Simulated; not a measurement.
# FeSi: parallel and opposed starts

Wanted: the moments of FeSi and the energy of each order that was tried.

Program: an electronic-structure code. Level of theory: PBEsol; plane-wave spin-polarised DFT, collinear, default PAW files, self-consistent single point. Results are calculated unless marked as measured.

## Step 1: Set-up

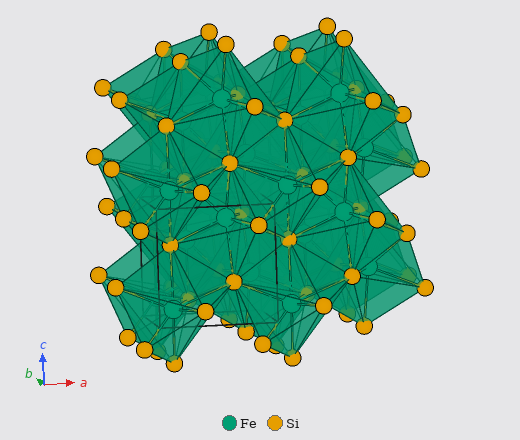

The starting structure, seen slightly off an axis (iron teal, silicon orange). 2×2×2 cells are drawn. Some periodic images of atoms are drawn too.

Structure file:

```cif
data_structure
_symmetry_space_group_name_H-M 'P2_13'
_symmetry_Int_Tables_number 198
_cell_length_a 4.4860
_cell_length_b 4.4860
_cell_length_c 4.4860
_cell_angle_alpha 90.000
_cell_angle_beta 90.000
_cell_angle_gamma 90.000
_cell_volume 90.28
loop_
_atom_site_label
_atom_site_type_symbol
_atom_site_symmetry_multiplicity
_atom_site_Wyckoff_symbol
_atom_site_fract_x
_atom_site_fract_y
_atom_site_fract_z
_atom_site_occupancy
Fe1 Fe 4 a 0.86309 0.63691 0.36309 1
Si1 Si 4 a 0.15870 0.34130 0.65870 1
```

## Step 2: Run 1 (ferro ++++)

The first start has every moment pointing the same way.

input.yaml reads:

```yaml
crystal:
  lattice:
    - [4.486, 0.0, 0.0]
    - [0.0, 4.486, 0.0]
    - [0.0, 0.0, 4.486]
  atoms:
    - { symbol: Fe, position: [0.86308769, 0.63691231, 0.36308769], spin: 2.8 }
    - { symbol: Fe, position: [0.63691231, 0.36308769, 0.86308769], spin: 2.8 }
    - { symbol: Fe, position: [0.36308769, 0.86308769, 0.63691231], spin: 2.8 }
    - { symbol: Fe, position: [0.13691231, 0.13691231, 0.13691231], spin: 2.8 }
    - { symbol: Si, position: [0.15869827, 0.34130173, 0.65869827] }
    - { symbol: Si, position: [0.34130173, 0.65869827, 0.15869827] }
    - { symbol: Si, position: [0.65869827, 0.15869827, 0.34130173] }
    - { symbol: Si, position: [0.84130173, 0.84130173, 0.84130173] }
magnetization:
  spin_polarized: true
kpoints:
  mp_grid: { grid: [8, 8, 8] }
hamiltonian:
  xc: pbesol
scf:
  occupations: { method: fermi_dirac, width: 0.1 }
  lower_state_search: "off"
checkpoint:
  write: ground.run
  compress: false
  write_wavefunctions: false
  write_every: 100000
```

On the command line:

```console
$ dft run input.yaml --threads 8 --pin off --max-ram 15360MiB --backend cpu --events-out ev --progress --plain --runs-dir out
```

Numbers of over 12 decimals in the logs are rounded to 6 here.

Log:

```text
Engine: dft, aarch64-unknown-linux-gnu
Pseudopotentials: kind: paw
Pseudopotential: Fe, paw, valence charge 16, recommended cutoff 420 eV (normal), Fe.paw
Pseudopotential: Si, paw, valence charge 4, recommended cutoff 420 eV (normal), Si.paw
Functional definition: PBEsol
  exchange = pbesol_x
  correlation = pbesol_c
Crystal: 8 atoms, lattice volume = 90.277 Å³
Basis set: ecut = 420 eV, 1791 PW (Γ)
Bands: 55, of which v1, the nominal top of the filled ones, is band 40 counted from 1 (39 counted from 0)
Symmetry: 12 space group operations
Space group: P213 (ITA 198), of the structure as read, at distance tolerance 4.5e-5 Å
Magnetic group: BNS 198.9 (UNI 1511), of the structure as read, at distance tolerance 4.5e-5 Å
k-points: 45 of 512 (time reversal used)
Non-local potential: Fe, projectors of the file, l = 0: 3, l = 1: 2, l = 2: 3, l = 3: 1
Non-local potential: Si, projectors of the file, l = 0: 2, l = 1: 2, l = 2: 2
PAW form: soft (Blöchl's): semilocal exchange-correlation on the pseudo side does not see the compensation charge
PAW frozen core: Fe, regenerated for the run's functional, and the local potential with it (the file was generated under x = pbe(κ = 0.804, μ = 0.219515), c = pbe(β = 0.066725))
PAW frozen core: Si, regenerated for the run's functional, and the local potential with it (the file was generated under x = pbe(κ = 0.804, μ = 0.219515), c = pbe(β = 0.066725))
PAW one-centre angular grid: Fe, 590 points (default); XC on 64 Gauss nodes
PAW one-centre angular grid: Si, 110 points (default); XC on 64 Gauss nodes
Initial density: superposition of atomic densities (chi_scale 0.1, normalization cell)
Starting moments: Σ|m| = 11.2 μB on 4 of 8 sites
Initial wavefunctions: pseudopotential atomic-orbital guess
Functional: x = pbesol(κ = 0.804, μ = 0.123457), c = pbesol(β = 0.046)
SCF iter   1: F=—  HF=-20285.650031 eV  |F-HF|=—  |Δ(HF+E_count)|=         —  Δρ=9.23e-2 (↑9.23e-2 ↓9.20e-2)  dr2=3.08e0  dr2_m=6.55e0  M=5.308 μB ∫|m|=6.799 μB  β_m=0.30  ethr=3.10e-3  ⟨swp⟩=7.3  Hψ=19527  notcnv=0  defer=3
preconditioner: auto → Kerker (q_TF=auto, 2.674 Å⁻¹)  [metal: Δε(μ)=0.022 eV  Ē_g=7.929 eV  σ=0.100 eV  W_gap=0.05  n_scr=26 (ndim 8)  ℏωp=27.1 eV  f_vac=0.000  D(μ)=6.28/eV (n_scr^D=80)]
spin=Collinear: Kerker preconditioning applied to the charge; magnetization (m = ρ↑ − ρ↓) channel mixes plain (no charge-response kernel on spin).
SCF iter   2: F=—  HF=-20285.908909 eV  |F-HF|=—  |Δ(HF+E_count)|=   2.59e-1  Δρ=8.29e-2 (↑8.29e-2 ↓6.65e-2)  dr2=1.72e0  dr2_m=4.29e0  M=4.911 μB ∫|m|=6.421 μB  β_m=0.30  ethr=3.10e-3  ⟨swp⟩=2.0  Hψ=6572  notcnv=0  defer=331
SCF iter   3: F=—  HF=-20285.744799 eV  |F-HF|=—  |Δ(HF+E_count)|=   1.64e-1  Δρ=5.70e-2 (↑5.70e-2 ↓5.66e-2)  dr2=4.00e-1  dr2_m=2.61e0  M=4.660 μB ∫|m|=6.141 μB  β_m=0.30  ethr=2.15e-3  ⟨swp⟩=2.8  Hψ=7518  notcnv=0  defer=332
SCF iter   4: F=—  HF=-20285.875041 eV  |F-HF|=—  |Δ(HF+E_count)|=   1.30e-1  Δρ=4.51e-2 (↑4.32e-2 ↓4.51e-2)  dr2=9.63e-3  dr2_m=1.61e0  M=4.479 μB ∫|m|=5.907 μB  β_m=0.30  ethr=4.99e-4  ⟨swp⟩=2.0  Hψ=7796  notcnv=0  defer=332
SCF iter   5: F=—  HF=-20286.020664 eV  |F-HF|=—  |Δ(HF+E_count)|=   1.46e-1  Δρ=3.73e-2 (↑3.52e-2 ↓3.73e-2)  dr2=7.67e-3  dr2_m=1.09e0  M=4.295 μB ∫|m|=5.650 μB  β_m=0.30  ethr=1.20e-5  ⟨swp⟩=2.3  Hψ=9078  notcnv=0  defer=323
SCF iter   6: F=—  HF=-20286.120016 eV  |F-HF|=—  |Δ(HF+E_count)|=   9.94e-2  Δρ=2.97e-2 (↑2.94e-2 ↓2.97e-2)  dr2=4.80e-4  dr2_m=7.22e-1  M=4.168 μB ∫|m|=5.449 μB  β_m=0.30  ethr=9.58e-6  ⟨swp⟩=2.1  Hψ=7248  notcnv=0  defer=309
SCF iter   7: F=—  HF=-20286.183968 eV  |F-HF|=—  |Δ(HF+E_count)|=   6.40e-2  Δρ=2.44e-2 (↑2.42e-2 ↓2.44e-2)  dr2=4.23e-4  dr2_m=4.89e-1  M=4.059 μB ∫|m|=5.269 μB  β_m=0.30  ethr=6.00e-7  ⟨swp⟩=2.3  Hψ=8593  notcnv=0  defer=309
SCF iter   8: F=—  HF=-20286.225871 eV  |F-HF|=—  |Δ(HF+E_count)|=   4.19e-2  Δρ=2.03e-2 (↑2.03e-2 ↓2.01e-2)  dr2=1.23e-4  dr2_m=3.38e-1  M=3.961 μB ∫|m|=5.109 μB  β_m=0.30  ethr=5.28e-7  ⟨swp⟩=2.2  Hψ=8548  notcnv=0  defer=309
SCF iter   9: F=—  HF=-20286.254517 eV  |F-HF|=—  |Δ(HF+E_count)|=   2.86e-2  Δρ=1.73e-2 (↑1.72e-2 ↓1.73e-2)  dr2=3.55e-4  dr2_m=2.45e-1  M=3.862 μB ∫|m|=4.957 μB  β_m=0.30  ethr=1.54e-7  ⟨swp⟩=2.9  Hψ=8979  notcnv=0  defer=309
Mixer restart at iter 9: flushing history
spin-set hold released at iteration 9 (site moments contracting): the magnetisation degrees of freedom join the quasi-Newton model from the next iteration; the mixer history was flushed
[...]
SCF iter  17: F=—  HF=-20286.404981 eV  |F-HF|=—  |Δ(HF+E_count)|=   1.22e-3  Δρ=9.12e-4 (↑9.12e-4 ↓8.95e-4)  dr2=7.43e-5  dr2_m=5.83e-4  M=0.474 μB ∫|m|=0.616 μB  β_m=0.88  ethr=1.54e-7  ⟨swp⟩=2.8  Hψ=8807  notcnv=0  defer=295
SCF iter  18: F=—  HF=-20286.407183 eV  |F-HF|=—  |Δ(HF+E_count)|=   2.20e-3  Δρ=1.74e-3 (↑1.21e-3 ↓1.74e-3)  dr2=1.66e-3  dr2_m=9.55e-5  M=0.023 μB ∫|m|=0.037 μB  β_m=0.59  ethr=9.29e-8  ⟨swp⟩=3.0  Hψ=10677  notcnv=0  defer=295  recentre
SCF iter  19: F=—  HF=-20286.406384 eV  |F-HF|=—  |Δ(HF+E_count)|=   7.99e-4  Δρ=7.22e-4 (↑3.76e-4 ↓7.22e-4)  dr2=2.29e-4  dr2_m=4.90e-5  M=0.170 μB ∫|m|=0.222 μB  β_m=0.79  ethr=9.29e-8  ⟨swp⟩=2.6  Hψ=9346  notcnv=0  defer=285
SCF iter  20: F=—  HF=-20286.406496 eV  |F-HF|=—  |Δ(HF+E_count)|=   1.12e-4  Δρ=6.02e-4 (↑3.61e-4 ↓6.02e-4)  dr2=1.75e-4  dr2_m=2.29e-5  M=0.112 μB ∫|m|=0.146 μB  β_m=0.88  ethr=9.29e-8  ⟨swp⟩=2.4  Hψ=8498  notcnv=0  defer=285
SCF iter  21: F=—  HF=-20286.406547 eV  |F-HF|=—  |Δ(HF+E_count)|=   5.10e-5  Δρ=3.24e-4 (↑2.45e-4 ↓3.24e-4)  dr2=1.39e-4  dr2_m=1.41e-6  M=0.023 μB ∫|m|=0.030 μB  β_m=0.65  ethr=9.29e-8  ⟨swp⟩=2.6  Hψ=8781  notcnv=0  defer=285
SCF iter  22: F=—  HF=-20286.406528 eV  |F-HF|=—  |Δ(HF+E_count)|=   1.93e-5  Δρ=1.79e-4 (↑1.33e-4 ↓1.79e-4)  dr2=2.03e-5  dr2_m=6.98e-7  M=0.018 μB ∫|m|=0.023 μB  β_m=0.83  ethr=9.29e-8  ⟨swp⟩=2.1  Hψ=5834  notcnv=0  defer=285
SCF iter  23: F=—  HF=-20286.406522 eV  |F-HF|=—  |Δ(HF+E_count)|=   5.83e-6  Δρ=3.10e-5 (↑2.86e-5 ↓3.10e-5)  dr2=6.50e-7  dr2_m=9.70e-8  M=0.006 μB ∫|m|=0.007 μB  β_m=0.91  ethr=2.54e-8  ⟨swp⟩=2.4  Hψ=7116  notcnv=0  defer=285
iter 24 did not close the SCF: its close was put off for a magnetic moment that had not settled (scf_convergence_deferred on its scf_iter line)
SCF iter  24: F=-20286.406522 eV  HF=-20286.406522 eV  |F-HF|=3.63e-8  |Δ(HF+E_count)|=   4.27e-8  Δρ=5.26e-6 (↑5.26e-6 ↓2.62e-6)  dr2=3.88e-8  dr2_m=2.19e-9  M=0.001 μB ∫|m|=0.001 μB  β_m=0.96  ethr=1.25e-10  ⟨swp⟩=1.6  Hψ=14106  notcnv=0
SCF iter  25: F=-20286.406522 eV  HF=-20286.406522 eV  |F-HF|=1.39e-9  |Δ(HF+E_count)|=   2.58e-9  Δρ=9.77e-7 (↑9.77e-7 ↓6.14e-7)  dr2=1.69e-9  dr2_m=6.56e-11  M=-0.000 μB ∫|m|=0.000 μB  ethr=4.85e-11  ⟨swp⟩=1.0  Hψ=13290  notcnv=0
WARN: the starting moments were not kept: the SCF closed with an absolute magnetisation of 1.9e-4 μB, where they sum to 11.2 μB in size (4 sites). That is at most 0.1 of that sum. Measured as dr2_m measures the in/out step, that magnetisation stands 1.3e-8 eV from none, at or under the dr2_threshold of 1.0e-7 eV: it is no larger than a step whose dr2_m would equal this threshold. The system may hold no moment; this S [...]
SCF 1 converged in 25 iterations: F = -20286.406522 eV  dr2 = 1.69e-9
  greatest PAW one-centre occupation: 1.000 electrons in one spin orbital (limit 2), on the Fe atom at site 2 (counted from 0), in its partial waves of l = 1
SCF converged after 25 iterations
Magnetization: -0.0002 μB (39.9999 up, 40.0001 down)
Absolute magnetization: 0.0002 μB (∫|ρ↑−ρ↓|, with the PAW one-centre terms)
Spin contamination: 0.0000 ħ² per cell (⟨S²⟩ above its minimum at these occupations)
Per-site moments (μB) at R_I (Å): [(-4.2140673240022785e-5, 0.947466), (-4.214067324012859e-5, 0.947466), (-4.2140673240169464e-5, 0.947466), (-4.214067323989422e-5, 0.947466), (2.1787493872368945e-6, 0.947466), (2.1787493870721483e-6, 0.947466), (2.1787493872865907e-6, 0.947466), (2.1787493874835704e-6, 0.947466)]
Free energy (F): -20286.406522 eV
Harris-Foulkes:  -20286.406522 eV  (|F-HF|=1.39e-9)
Internal energy: -20286.176433 eV  (E = F + TS)
E sigma→0 (E₀):  -20286.291478 eV
Entropy (-TS):   -0.230089 eV (-28.761 meV/atom)
Fermi energy:    16.139275 eV
--- Per-component energies (eV) ---
  E_band       = -836.833499
  E_kinetic    = 1605.318178
  E_local      = -10622.942217  (includes V_loc(G=0)·N_el)
  E_nonlocal   = 959.463873
  E_hartree    = 4611.272706
  E_xc         = -702.585322
  E_vxc        = -813.503930  (∫ρ·V_xc dr)
  E_paw        = -7327.154797  (= ΣΔE_a)
  E_vpaw       = -1187.713098  (= ΣTr[D̂ρ^β])
  E_aug_tail   = 0.003619  (compensation charges beyond the density's cutoff)
  E_ewald      = -8810.395522
  E_core_change = 0.843049  (= ΣΔE_core)
  E_smearing   = -0.230089  (= −TS)
  E_closure    = 0.000000  (closes the sum)
  Σ components = -20286.406522   (vs F -20286.406522, Δ=0.00e0)
```

Elapsed: 17 s, on 8 threads of Arm Neoverse V1, shared host; peak memory 0.67 GiB.

The site moment vanishes on all atoms.

The run ends non-magnetic by the rule used here (no moment over 0.15 μB; the largest is 0.000).

## Step 3: Run 2 (antiferro ++−−)

Now an order with opposed moments, at the same cutoff and smearing.

input.yaml, as its differences from that of step 2:

```diff
@@ -8,4 +8,4 @@
     - { symbol: Fe, position: [0.63691231, 0.36308769, 0.86308769], spin: 2.8 }
-    - { symbol: Fe, position: [0.36308769, 0.86308769, 0.63691231], spin: 2.8 }
-    - { symbol: Fe, position: [0.13691231, 0.13691231, 0.13691231], spin: 2.8 }
+    - { symbol: Fe, position: [0.36308769, 0.86308769, 0.63691231], spin: -2.8 }
+    - { symbol: Fe, position: [0.13691231, 0.13691231, 0.13691231], spin: -2.8 }
     - { symbol: Si, position: [0.15869827, 0.34130173, 0.65869827] }
```

Log:

```text
[...]
Crystal: 8 atoms, lattice volume = 90.277 Å³
Basis set: ecut = 420 eV, 1791 PW (Γ)
Bands: 55, of which v1, the nominal top of the filled ones, is band 40 counted from 1 (39 counted from 0)
Symmetry: 2 space group operations
[...]
k-points: 170 of 512 (time reversal used)
[...]
Starting moments: Σ|m| = 11.2 μB on 4 of 8 sites
Starting magnetic order: altermagnet, d-wave, planar spin-momentum locking; spin-degenerate planes through Γ normal to [0 1 0], [1 0 0] of the run's lattice
[...]
SCF iter   1: F=—  HF=-20285.483625 eV  |F-HF|=—  |Δ(HF+E_count)|=         —  Δρ=9.03e-2 (↑9.03e-2 ↓9.03e-2)  dr2=2.97e0  dr2_m=6.18e0  M=0.000 μB ∫|m|=6.686 μB  β_m=0.30  ethr=3.10e-3  ⟨swp⟩=5.2  Hψ=69137  notcnv=0  defer=505
[...]
SCF iter  29: F=-20286.406522 eV  HF=-20286.406522 eV  |F-HF|=6.84e-10  |Δ(HF+E_count)|=  4.73e-11  Δρ=4.83e-7 (↑4.83e-7 ↓4.63e-7)  dr2=6.32e-10  dr2_m=2.27e-11  M=0.000 μB ∫|m|=0.000 μB  ethr=1.00e-12  ⟨swp⟩=1.0  Hψ=48982  notcnv=0
[...]
SCF 1 converged in 29 iterations: F = -20286.406522 eV  dr2 = 6.32e-10
[...]
SCF converged after 29 iterations
Magnetization: 0.0000 μB (40.0000 up, 40.0000 down)
Absolute magnetization: 0.0000 μB (∫|ρ↑−ρ↓|, with the PAW one-centre terms)
[...]
Per-site moments (μB) at R_I (Å): [(7.701377241417449e-6, 0.947466), (7.701377241240417e-6, 0.947466), (1.197198177956963e-5, 0.947466), (1.1971981779575826e-5, 0.947466), (-6.887373133048698e-7, 0.947466), (-6.887373133703427e-7, 0.947466), (-4.530574064325972e-7, 0.947466), (-4.530574061478285e-7, 0.947466)]
Free energy (F): -20286.406522 eV
[...]
Internal energy: -20286.176434 eV  (E = F + TS)
E sigma→0 (E₀):  -20286.291478 eV
Entropy (-TS):   -0.230088 eV (-28.761 meV/atom)
Fermi energy:    16.139281 eV
[...]
```

Wall time 71 s (8 threads); peak memory 1.4 GiB.

The site moment vanishes on all atoms.

The run ends non-magnetic by the rule used here (no moment over 0.15 μB; the largest is 0.000).

## Step 4: Run 3 (antiferro q=(0,0,1/2) +−+−+−+−)

Wavevectors q are in fractions of the reciprocal vectors of the first cell as typed.

This order needs a doubled cell of 16 atoms.

input.yaml reads:

```yaml
crystal:
  lattice:
    - [4.486, 0.0, 0.0]
    - [0.0, 4.486, 0.0]
    - [0.0, 0.0, 8.972]
  atoms:
    - { symbol: Fe, position: [0.86308769, 0.63691231, 0.181543845], spin: 2.8 }
    - { symbol: Fe, position: [0.86308769, 0.63691231, 0.681543845], spin: -2.8 }
    - { symbol: Fe, position: [0.63691231, 0.36308769, 0.431543845], spin: 2.8 }
    - { symbol: Fe, position: [0.63691231, 0.36308769, 0.931543845], spin: -2.8 }
    - { symbol: Fe, position: [0.36308769, 0.86308769, 0.318456155], spin: 2.8 }
    - { symbol: Fe, position: [0.36308769, 0.86308769, 0.818456155], spin: -2.8 }
    - { symbol: Fe, position: [0.13691231, 0.13691231, 0.068456155], spin: 2.8 }
    - { symbol: Fe, position: [0.13691231, 0.13691231, 0.568456155], spin: -2.8 }
    - { symbol: Si, position: [0.15869827, 0.34130173, 0.329349135] }
    - { symbol: Si, position: [0.15869827, 0.34130173, 0.829349135] }
    - { symbol: Si, position: [0.34130173, 0.65869827, 0.079349135] }
    - { symbol: Si, position: [0.34130173, 0.65869827, 0.579349135] }
    - { symbol: Si, position: [0.65869827, 0.15869827, 0.170650865] }
    - { symbol: Si, position: [0.65869827, 0.15869827, 0.670650865] }
    - { symbol: Si, position: [0.84130173, 0.84130173, 0.420650865] }
    - { symbol: Si, position: [0.84130173, 0.84130173, 0.920650865] }
magnetization:
  spin_polarized: true
kpoints:
  mp_grid: { grid: [8, 8, 4] }
hamiltonian:
  xc: pbesol
scf:
  occupations: { method: fermi_dirac, width: 0.1 }
  lower_state_search: "off"
checkpoint:
  write: ground.run
  compress: false
  write_wavefunctions: false
  write_every: 100000
```

Log:

```text
[...]
Crystal: 16 atoms, lattice volume = 180.554 Å³
Basis set: ecut = 420 eV, 3541 PW (Γ)
Bands: 110, of which v1, the nominal top of the filled ones, is band 80 counted from 1 (79 counted from 0)
[... 1 set-up line left out ...]
[...]
k-points: 90 of 256 (time reversal used)
[...]
Starting moments: Σ|m| = 22.4 μB on 8 of 16 sites
[...]
Free energy (F): -40572.813044 eV
[...]
Internal energy: -40572.352867 eV  (E = F + TS)
E sigma→0 (E₀):  -40572.582956 eV
Entropy (-TS):   -0.460178 eV (-28.761 meV/atom)
Fermi energy:    16.139279 eV
[...]
[key lines of the parts left out:]
SCF converged after 30 iterations
Magnetization: 0.0000 μB (80.0000 up, 80.0000 down)
```

The job ended after 91 s (8 threads; peak memory 2.4 GiB).

The site moment vanishes on all atoms.

The run ends non-magnetic by the rule used here (no moment over 0.15 μB; the largest is 0.000).

## Step 5: Start 4: antiferro q=(0,1/2,1/2) +−+−+−+−

The density is converged from the given moments; the state reached depends on that start.

The cell is doubled to 16 atoms to hold this order.

This run holds the same structure in another cell (b 4.486 → 8.972 Å, c 8.972 → 6.344 Å, α 90.0 → 45.0°).

input.yaml reads:

```yaml
crystal:
  lattice:
    - [4.486, 0.0, 0.0]
    - [0.0, 8.972, 0.0]
    - [0.0, 4.486, 4.486]
  atoms:
    - { symbol: Fe, position: [0.86308769, 0.13691231, 0.36308769], spin: 2.8 }
    - { symbol: Fe, position: [0.86308769, 0.63691231, 0.36308769], spin: -2.8 }
    - { symbol: Fe, position: [0.63691231, 0.75, 0.86308769], spin: 2.8 }
    - { symbol: Fe, position: [0.63691231, 0.25, 0.86308769], spin: -2.8 }
    - { symbol: Fe, position: [0.36308769, 0.11308769, 0.63691231], spin: 2.8 }
    - { symbol: Fe, position: [0.36308769, 0.61308769, 0.63691231], spin: -2.8 }
    - { symbol: Fe, position: [0.13691231, 0.0, 0.13691231], spin: 2.8 }
    - { symbol: Fe, position: [0.13691231, 0.5, 0.13691231], spin: -2.8 }
    - { symbol: Si, position: [0.15869827, 0.84130173, 0.65869827] }
    - { symbol: Si, position: [0.15869827, 0.34130173, 0.65869827] }
    - { symbol: Si, position: [0.34130173, 0.25, 0.15869827] }
    - { symbol: Si, position: [0.34130173, 0.75, 0.15869827] }
    - { symbol: Si, position: [0.65869827, 0.90869827, 0.34130173] }
    - { symbol: Si, position: [0.65869827, 0.40869827, 0.34130173] }
    - { symbol: Si, position: [0.84130173, 0.0, 0.84130173] }
    - { symbol: Si, position: [0.84130173, 0.5, 0.84130173] }
magnetization:
  spin_polarized: true
kpoints:
  mp_grid: { grid: [8, 4, 8] }
hamiltonian:
  xc: pbesol
scf:
  occupations: { method: fermi_dirac, width: 0.1 }
  lower_state_search: "off"
checkpoint:
  write: ground.run
  compress: false
  write_wavefunctions: false
  write_every: 100000
```

Log:

```text
[...]
Crystal: 16 atoms, lattice volume = 180.554 Å³
Basis set: ecut = 420 eV, 3531 PW (Γ)
Bands: 110, of which v1, the nominal top of the filled ones, is band 80 counted from 1 (79 counted from 0)
Symmetry: 1 space group operations
[...]
k-points: 132 of 256 (time reversal used)
[...]
Starting moments: Σ|m| = 22.4 μB on 8 of 16 sites
[...]
Free energy (F): -40572.813039 eV
[...]
Internal energy: -40572.352863 eV  (E = F + TS)
E sigma→0 (E₀):  -40572.582951 eV
Entropy (-TS):   -0.460176 eV (-28.761 meV/atom)
Fermi energy:    16.139283 eV
[...]
[key lines of the parts left out:]
SCF converged after 47 iterations
Magnetization: 0.0000 μB (80.0000 up, 80.0000 down)
```

It took 2.8 min on 8 threads; peak memory 3.1 GiB.

The run ends non-magnetic by the rule used here (no moment over 0.15 μB; the largest is 0.000).

## Step 6: Summary of results

| Property | Result |
| --- | --- |
| lowest state found | non-magnetic |
| starts that kept a moment | 0 of 4 |

None of the 4 starts keeps a moment, so these runs find no magnetism at this level; orders in larger cells may still exist. The runs' energies spread over under 0.001 meV an atom.

**Limits.** Only the starts of this study were tried; further patterns, canted and longer-period orders are not in the ranking. The cell is a database entry; whether it is the phase that this substance takes at low temperature was not checked, so the results belong to this structure alone. The program's own search for lower states was off in the run that this rests on.

[Logs and program files are shortened in this print: banners, set-up blocks, solver, clock and traceback lines can be left out without a mark of their own.]

[Logs are printed without paths, hosts, clocks, repeated set-up lines and the standing remarks that a program may print on its own settings, such as how far it seeks lower states.]

[Hosts, paths, dates, database ids (printed as entryN), source tags and the programs' standing remarks are cut or masked in the printed files.]

[Where a cell is said to come from a database of computed structures, the database is the Materials Project.]
